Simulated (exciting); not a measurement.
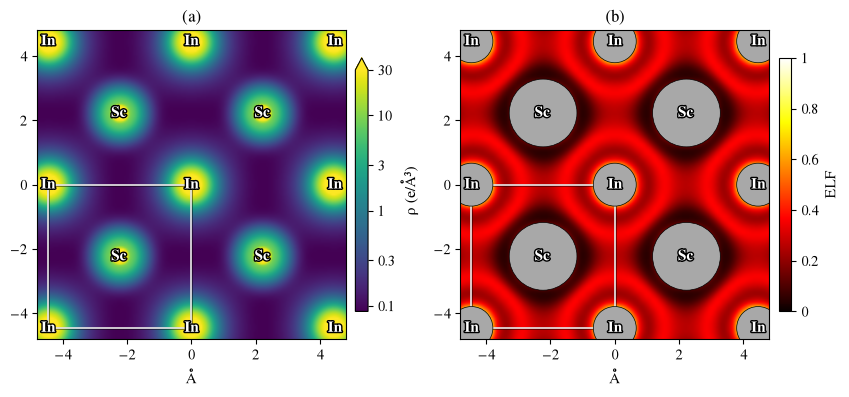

The picture shows: ScIn3. (a) total electron density; (b) ELF on the (010) plane of the conventional cell. Grey discs cover the atomic cores in the ELF map.

Space group Pm-3m.

Level of theory: Kohn-Sham DFT of a periodic cell, PBEsol, all-electron LAPW+lo, shipped species files in exciting sodium.

The calculation treats all electrons.

```cif
data_structure
_symmetry_space_group_name_H-M 'P 1'
_symmetry_Int_Tables_number 1
_cell_length_a 4.4600
_cell_length_b 4.4600
_cell_length_c 4.4600
_cell_angle_alpha 90.000
_cell_angle_beta 90.000
_cell_angle_gamma 90.000
_cell_volume 88.72
loop_
_atom_site_label
_atom_site_type_symbol
_atom_site_fract_x
_atom_site_fract_y
_atom_site_fract_z
_atom_site_occupancy
In1 In 0.50000 0.50000 0.00000 1
In2 In 0.50000 0.00000 0.50000 1
In3 In 0.00000 0.50000 0.50000 1
Sc1 Sc 0.00000 0.00000 0.00000 1
```

**Interpret the plot.**

The plane passes through In and Sc nuclei.
Sc–In (3.15 Å): ρ at the midpoint is about 0.15 e/Å³; the ELF is about 0.35 at the midpoint.
Between the atoms the lowest density in this plane is 0.09 e/Å³.

The PBEsol single point behind this (4 atoms in its input) needed 12 min (wall time) on one thread of Arm Neoverse V1. Launch command: `OMP_NUM_THREADS=1 exciting_smp`. The host was shared with other jobs, which can slow a run.
